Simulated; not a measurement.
# From PBEsol to G0W0: TiNCl (layers cut from the bulk crystal), part 2 of 2

Wanted: the fundamental gap of TiNCl (layers cut from the bulk crystal) with a many-body correction, and what it costs.

PBEsol, then G0W0 on it, plane waves, PAW. Known limits of the many-body steps: not at the basis limit; coarse mesh for a sheet.

So far. Step 3 (Bands along the symmetry lines): The gap is direct, at Γ.

## 4. One-shot GW

Now the one-shot GW correction: screening in the RPA, then the self-energy of the levels asked for. This step takes PAW set soft_1 files.

This step: G0W0 on PBEsol, plane waves, PAW; PAW set soft_1.

input.yaml reads:

```yaml
crystal:
  lattice:
    - [3.2132973075, 0.0, 0.0]
    - [0.0, 3.9022373204, 0.0]
    - [0.0, 0.0, 33.5]
  atoms:
    - { symbol: Cl, position: [0.0, 0.0, 0.4228414415] }
    - { symbol: Ti, position: [0.5, 0.0, 0.477159103] }
    - { symbol: "N", position: [0.5, 0.5, 0.4883901801] }
    - { symbol: "N", position: [0.0, 0.0, 0.5116098199] }
    - { symbol: Ti, position: [0.0, 0.5, 0.522840897] }
    - { symbol: Cl, position: [0.5, 0.5, 0.5771585585] }
  periodic: [true, true, false]
kpoints:
  mp_grid: { grid: [6, 4, 1] }
hamiltonian:
  xc: pbesol
  pseudopotentials: { kind: paw, paw: { folder: soft_1 }, xc_functional: pbe }
scf:
  occupations: { method: fixed }
  convergence: { dr2_threshold: 1.0e-10 }
gw:
  n_empty_bands: 499
  ecut_chi: 65.0
  qp_bands: [v2, c2]
  qp_kpoints: band_edges
  screening: { model: contour_deformation }
```

The run is started by

```bash
$ dft run input.yaml --threads 4 --pin off --max-ram 17510MiB --backend cpu --events-out ev --progress --plain --runs-dir out
```

Numbers of over 12 decimals in the logs are rounded to 6 here.

Output:

```text
[...]
Crystal: 6 atoms, lattice volume = 420.058 Å³
Basis set: ecut = 420 eV, 8329 PW (Γ)
Bands: 30, of which v1, the nominal top of the filled ones, is band 24 counted from 1 (23 counted from 0)
Symmetry: 8 space group operations
[...]
k-points: 12 of 24
[...]
SCF iter   1: F=—  HF=-7843.643743 eV  |F-HF|=—  |Δ(HF+E_count)|=         —  Δρ=7.56e-2  dr2=3.14e1  ethr=3.10e-3  ⟨swp⟩=8.1  Hψ=2054  notcnv=0  defer=46
[...]
SCF iter  15: F=-7836.178687 eV  HF=-7836.178687 eV  |F-HF|=1.38e-10  |Δ(HF+E_count)|=  2.62e-10  Δρ=9.91e-8  dr2=4.42e-11  ethr=1.00e-12  ⟨swp⟩=15.5  Hψ=2242  notcnv=0
SCF 1 converged in 15 iterations: F = -7836.178687 eV  dr2 = 4.42e-11
[...]
G₀W₀ screening: q 1/12
[... further progress lines ...]
SCF converged after 15 iterations
Free energy (F): -7836.178687 eV
[...]
Internal energy: -7836.178687 eV  (E = F + TS)
E sigma→0 (E₀):  -7836.178687 eV
Fermi energy:    -6.376511 eV
[...]
--- Band table (eV; the first three rows and the last of 12) ---
  k-point 0: bands = [... 20 lower, -8.6410, -8.1443, -7.2740, -6.3765, -5.8405, -4.6114, -4.2680, -4.1056, ... 2 higher]
  k-point 1: bands = [... 20 lower, -8.3370, -8.1181, -7.9863, -7.7692, -4.8577, -4.6146, -4.6030, -4.1421, ... 2 higher]
  k-point 2: bands = [... 20 lower, -8.3567, -8.3567, -8.0250, -8.0250, -4.9284, -4.9284, -4.0425, -4.0425, ... 2 higher]
  k-point 11: bands = [... 20 lower, -8.9081, -8.9081, -8.5471, -8.5471, -4.3159, -4.3159, -4.1527, -4.1527, ... 2 higher]
--- G₀W₀: contour deformation, 7 samples at zero and on the imaginary axis and 1 off it, 24 q-points, 499 empty bands' worth ---
  eigenvalues of the whole cell's RPA ε∞ on this k-mesh (on a slab, of 1 + 4πα/V) = 1.1749, 2.8290, 9.2121; static W/v taken at q = 0 is 0.408393
  bands read: the sum over 523 bands ends inside a degenerate multiplet in 6 slots, whose members it reads at an even weight; the widest, k=2: bands 523 to 524 (counted from 1) at 1/2 each
  gw.qp_kpoints: band_edges: 4 of 12 stored k-points solved, in 1 pass; an edge of the gap read off the rows below is read off those points alone
    valence top: of the k-points left out ik 3 came nearest to being solved in a further pass, in band 24 (counted from 1, as in the quasiparticle table): it holds the edge there only if its correction is more favourable than any solved in that band by at least 1.028 eV; those differ by 0.669 eV
    conduction bottom: of the k-points left out ik 3 came nearest to being solved in a further pass, in band 25 (counted from 1, as in the quasiparticle table): it holds the edge there only if its correction is more favourable than any solved in that band by at least 0.745 eV; those differ by 0.096 eV
  `?` marks the rows in doubt; gw_qp.tsv's column doubts and the gw_qp event give each row's grounds
    ik  band        ε_KS         Σx   Σc(E_QP)       V_xc       Z   E_QP_lin       E_QP  E_QP is
     0    23     -7.2740   -21.3213     2.7544   -18.4230  0.6178    -7.4228    -7.4179  root
     0    24     -6.3765   -21.4503     2.2022   -19.5706  0.6129    -6.0707    -6.0540  root
     0    25     -5.8405   -13.4341    -5.6126   -20.6719  0.6046    -4.6176    -4.2153  root ?
     0    26     -4.6114   -13.5556    -6.5073   -21.6705  0.5889    -3.3225    -3.0037  root ?
     2    23     -8.0250   -21.1934     3.0304   -17.8161  0.6132    -8.4179    -8.3720  root
     2    24     -8.0250   -21.1934     3.0304   -17.8161  0.6132    -8.4179    -8.3720  root
     2    25     -4.9284   -13.0764    -6.2729   -20.8782  0.5923    -3.7156    -3.3994  root ?
     2    26     -4.9284   -13.0764    -6.2729   -20.8782  0.5923    -3.7156    -3.3994  root ?
     7    23     -7.8150   -20.9274     2.8224   -18.1422  0.6044    -7.7781    -7.7778  root
     7    24     -7.7039   -21.1943     2.9341   -18.2569  0.6047    -7.7072    -7.7072  root
     7    25     -4.9518   -13.5869    -5.7413   -20.9123  0.5973    -3.7526    -3.3678  root ?
     7    26     -4.7314   -13.2153    -6.1503   -20.9029  0.5917    -3.5369    -3.1941  root ?
    10    23     -7.7071   -20.8657     2.8528   -18.1197  0.6037    -7.6028    -7.6003  root
    10    24     -7.7071   -20.8657     2.8528   -18.1197  0.6037    -7.6028    -7.6003  root
    10    25     -4.7326   -13.4180    -5.9542   -20.9588  0.5929    -3.5221    -3.1461  root ?
    10    26     -4.7326   -13.4180    -5.9542   -20.9588  0.5929    -3.5221    -3.1461  root ?
```

Wall time 9.7 min (4 threads of Arm Neoverse N1, shared host); peak memory 3.5 GiB.

Numbers from this step:

| Property | Result |
| --- | --- |
| bands summed | 523 |
| plane waves in the screening matrix | 505 |
| q-points in the mesh | 24 |
| G0W0 gap on the mesh | 1.839 eV |
| k of the valence top | 0, 0, 0 |
| k of the conduction bottom | 0, 0, 0 |
| starting gap on the mesh | 0.5360 eV |
| Z at the valence top | 0.6129 |
| Z at the conduction bottom | 0.6046 |
| least direct G0W0 gap on the computed points | 1.839 eV |

The gap on the mesh goes from 0.54 eV to 1.84 eV, a correction of +1.30 eV. The program marks an edge row as in doubt. Between the two edge states, bare exchange in place of the xc potential would open the gap by 9.12 eV, and correlation takes back 7.81 eV.

Limits: finite bands, cutoff and mesh; coarse mesh for a sheet. v1 is the top filled band, c1 the lowest empty one. Levels before and after the correction, in eV, zero at the valence-band top of each column:

```tsv
	conduction bottom	valence top
Kohn-Sham	0.54	0.00
G0W0	1.84	0.00
```

```tsv
	level	occupation	energy (eV)
Kohn-Sham	Γ v2	2	-0.897
Kohn-Sham	Γ v1	2	0.000
Kohn-Sham	Γ c1	0	0.536
Kohn-Sham	Γ c2	0	1.765
G0W0	Γ v2	2	-1.364
G0W0	Γ v1	2	0.000
G0W0	Γ c1	0	1.839
G0W0	Γ c2	0	3.050
```

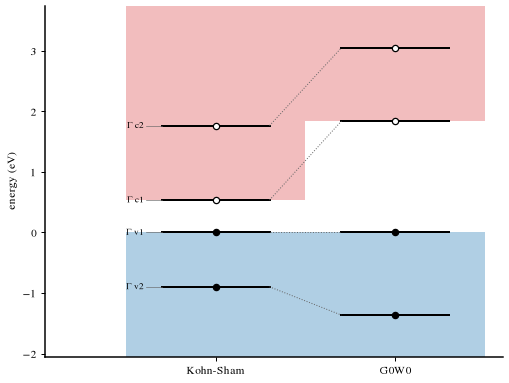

Levels before and after the correction. Shaded: valence and conduction bands. Filled marks are occupied levels, open marks empty ones.

How the two edges are built up, in eV (the quasiparticle level is the starting level plus Σx plus Σc less Vxc):

```tsv
run	edge	start	Σx	Σc	Vxc	Z	QP
G0W0	valence top	-6.38	-21.45	2.20	-19.57	0.61	-6.05
G0W0	conduction bottom	-5.84	-13.43	-5.61	-20.67	0.60	-4.22
```

## 5. What spin-orbit coupling does to the gap

The many-body steps leave out spin-orbit coupling, so its effect is taken from a two-component run, with twice the bands.

This step: DFT, PBEsol with spin-orbit coupling, plane waves, PAW; PAW set soft_1.

input.yaml reads:

```yaml
crystal:
  lattice:
    - [3.2132973075, 0.0, 0.0]
    - [0.0, 3.9022373204, 0.0]
    - [0.0, 0.0, 33.5]
  atoms:
    - { symbol: Cl, position: [0.0, 0.0, 0.4228414415] }
    - { symbol: Ti, position: [0.5, 0.0, 0.477159103] }
    - { symbol: "N", position: [0.5, 0.5, 0.4883901801] }
    - { symbol: "N", position: [0.0, 0.0, 0.5116098199] }
    - { symbol: Ti, position: [0.0, 0.5, 0.522840897] }
    - { symbol: Cl, position: [0.5, 0.5, 0.5771585585] }
  periodic: [true, true, false]
kpoints:
  mp_grid: { grid: [8, 6, 1] }
  band_path:
    path: [[0, 0, 0], [0.5, 0, 0], [0.5, 0.5, 0], [0, 0.5, 0], [0, 0, 0]]
    npoints: 10
hamiltonian:
  xc: pbesol
  pseudopotentials: { kind: paw_fr, paw: { folder: soft_1 }, xc_functional: pbe }
scf:
  occupations: { method: fermi_dirac, width: 0.02 }
  n_extra_bands: 12
magnetization:
  noncollinear: true
  spin_orbit: true
output:
  eigenvalues: true
  forces: true
  stress: true
```

Output:

```text
[...]
non-collinear run that drives no moment, with spin-orbit: no starting moment large enough to seed its density (crystal.atoms[].spin), no starting occupations that ask for one, no magnetisation constraint and no magnetic field, so the semilocal B_xc is pinned to zero
Crystal: 6 atoms, lattice volume = 420.058 Å³
Basis set: ecut = 420 eV, 8329 PW (Γ), exchange–correlation on 48×54×450 points (8 copies of the dense FFT grid, shifted against one another)
Bands: 60, of which v1, the nominal top of the filled ones, is band 48 counted from 1 (47 counted from 0)
Symmetry: 8 space group operations + 8 with time reversal
[...]
k-points: 20 of 48
Projection manifold: j_resolved (fully-relativistic pseudo-atomic orbitals)
[...]
SCF iter   1: F=—  HF=-7843.802585 eV  |F-HF|=—  |Δ(HF+E_count)|=         —  Δρ=7.55e-2  dr2=3.14e1  dr2_m=0.00e0 (ungated)  ethr=3.10e-3  |M|=0.00e0 ∫|m|=0.00e0 μB  |m|>n=0.0e0 m-floor=0.0e0 τ_xc=0.0e0  β_m=0.30  ⟨swp⟩=11.7  Hψ=4280  notcnv=0  defer=12
[...]
spin=Noncollinear: Resta preconditioning applied to the charge; magnetization (m_x, m_y, m_z) channels mix plain (no charge-response kernel on spin).
SCF iter   2: F=—  HF=-7836.599366 eV  |F-HF|=—  |Δ(HF+E_count)|=    7.20e0  Δρ=1.68e-2  dr2=1.04e0  dr2_m=0.00e0 (ungated)  ethr=3.10e-3  |M|=0.00e0 ∫|m|=0.00e0 μB  |m|>n=0.0e0 m-floor=0.0e0 τ_xc=0.0e0  β_m=0.30  ⟨swp⟩=5.2  Hψ=1724  notcnv=0  defer=94
[...]
SCF iter  10: F=-7836.324856 eV  HF=-7836.324856 eV  |F-HF|=1.03e-8  |Δ(HF+E_count)|=   1.58e-7  Δρ=2.11e-6  dr2=1.97e-8  dr2_m=0.00e0 (ungated)  ethr=2.08e-10  |M|=0.00e0 ∫|m|=0.00e0 μB  |m|>n=0.0e0 m-floor=0.0e0 τ_xc=0.0e0  ⟨swp⟩=18.8  Hψ=4150  notcnv=0
SCF 1 converged in 10 iterations: F = -7836.324856 eV  dr2 = 1.97e-8
[...]
SCF converged after 10 iterations
Magnetization: |M| = 0.0000 μB,  M = (+0.0000, +0.0000, +0.0000) μB
Absolute magnetization: 0.0000 μB (∫|m|)
  site 0: m = (+0.0000, +0.0000, +0.0000) μB, |m| = 0.0000 μB  (R = 1.00 Å)
  site 1: m = (+0.0000, +0.0000, +0.0000) μB, |m| = 0.0000 μB  (R = 0.82 Å)
  site 2: m = (+0.0000, +0.0000, +0.0000) μB, |m| = 0.0000 μB  (R = 0.82 Å)
  site 3: m = (+0.0000, +0.0000, +0.0000) μB, |m| = 0.0000 μB  (R = 0.82 Å)
  site 4: m = (+0.0000, +0.0000, +0.0000) μB, |m| = 0.0000 μB  (R = 0.82 Å)
  site 5: m = (+0.0000, +0.0000, +0.0000) μB, |m| = 0.0000 μB  (R = 1.00 Å)
Free energy (F): -7836.324856 eV
[...]
Internal energy: -7836.324856 eV  (E = F + TS)
E sigma→0 (E₀):  -7836.324856 eV
Entropy (-TS):   -0.000000 eV (-0.000 meV/atom)
Fermi energy:    -6.094892 eV
[...]
--- Forces (eV/Å), atoms counted from 1 ---
  atom   1  Cl     0.00000000    -0.00000000    -0.06269118
  atom   2  Ti     0.00000000     0.00000000    -0.02817577
  atom   3  N      0.00000000    -0.00000000    -0.00705940
  atom   4  N     -0.00000000     0.00000000     0.00705940
  atom   5  Ti    -0.00000000    -0.00000000     0.02817577
  atom   6  Cl    -0.00000000     0.00000000     0.06269118
  max |Σ_I F_I| component: 0.00e0 eV/Å
--- 2D stress c σ (N/m, compression-positive) ---
        1.417676       0.000000       0.000000
        0.000000       1.390712       0.000000
        0.000000       0.000000       0.000000
  P = ½ c Tr σ = 1.4042 N/m
--- Band table (eV; the first three rows and the last of 20) ---
  k-point 0: bands = [... 44 lower, -7.2667, -7.2667, -6.3617, -6.3617, -5.8281, -5.8281, -4.6001, -4.6001, ... 8 higher]
  k-point 1: bands = [... 44 lower, -7.5863, -7.5863, -7.2802, -7.2802, -5.2674, -5.2674, -4.5058, -4.5058, ... 8 higher]
  k-point 2: bands = [... 44 lower, -8.0889, -8.0889, -7.8849, -7.8849, -4.8217, -4.8217, -4.7241, -4.7241, ... 8 higher]
  k-point 19: bands = [... 44 lower, -8.5436, -8.5436, -8.5436, -8.5436, -4.3039, -4.3039, -4.3039, -4.3039, ... 8 higher]
```

Elapsed: 2.7 min, on 4 threads; peak memory 2.1 GiB; 10 min of CPU time.

This step gave:

- filled bands: 48
- gap: 0.5336 eV
- valence top at: Γ
- conduction bottom at: Γ
- least direct gap: 0.5336 eV
- cell height: 33.5 Å
- thickness between outer atoms: 5.170 Å
- ionisation potential (top face): 6.362 eV
- electron affinity (top face): 5.828 eV

The gap is that of PBEsol.

With spin-orbit coupling the PBEsol gap goes from 0.529 eV to 0.534 eV, a change no larger than that of the mesh.

## 6. What came out

- PBEsol gap: 0.53 eV, direct
- G0W0 gap on the mesh: 1.84 eV, from k = Γ to k = Γ
- with the spin-orbit change: 1.84 eV
- GW settings: 6×4×1 mesh, 499 empty bands, screening to 65 eV, PAW set soft_1 files
- known limits: not at the basis limit; coarse mesh for a sheet

**Reading.** G0W0 changes the gap by +1.30 eV, from 0.54 eV to 1.84 eV on the mesh: the valence edge shifts by +0.32 eV and the conduction edge by +1.63 eV on the run's own scale; in a sheet such absolute shifts are far from their band limit. Z is 0.61 and 0.60 at the edges, low enough that weight is lost to satellites. The GW step took 9.7 min, about 32 times the 18 s of the PBEsol step. Bands and cutoff are finite, so the gap is not at the basis limit. The miss can reach some tenths of an eV and take either sign; the mesh is an error of its own. The mesh in the plane is coarse for a sheet; gap and any exciton binding can still move on denser ones. The program marks a band-edge row as in doubt, so the gap is less sure than its digits.

[Paths, hosts, dates, memory and timing lines, banners, echoed tables and standing remarks are left out of the program output.]

[Logs are printed without paths, hosts, clocks, repeated set-up lines and the standing remarks that a program may print on its own settings, such as how far it seeks lower states.]

[Runs of the session that timed out or met a known fault of the program may be left out.]

[Cells called generated may have been cut or substituted from an entry of the Crystallography Open Database or the Materials Project.]

[Hosts, paths, dates, database ids (printed as entryN), source tags and the programs' standing remarks are cut or masked in the printed files.]
